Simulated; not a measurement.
# How the atoms sit in RbMgF₃

RbMgF₃, cubic, space group Pm3̄m (No. 221), with a = 3.981 Å. Cell and atoms were relaxed with LDA.

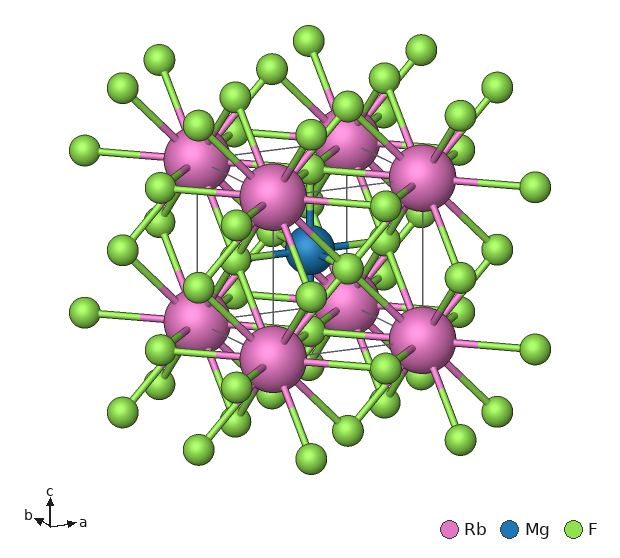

Thin lines mark the conventional cell. Atoms beyond the cell are drawn where they complete the neighbours of those inside.

Around each Rb lie twelve F, at the corners of a regular cuboctahedron, 2.82 Å away. Around each Mg lie six F, at the corners of a regular octahedron, 1.99 Å away. The RbF₁₂ cuboctahedra share faces and corners with one another. The MgF₆ octahedra share corners with one another. Each F is bound to two Mg and four Rb. Taken together, the bonds run through the whole crystal in three dimensions.

The conventional cell holds 1 formula unit in 63.1 Å³, which makes a density of 4.39 g/cm³. Whether RbMgF₃ takes this structure at room conditions isn't tested here.

Run time: 10 s on 1 thread of AMD EPYC 7R43 (Zen 3), shared host (cell relaxation, LDA, RbMgF3, 5 atoms, k-mesh 7×7×7, cutoff 420 eV).
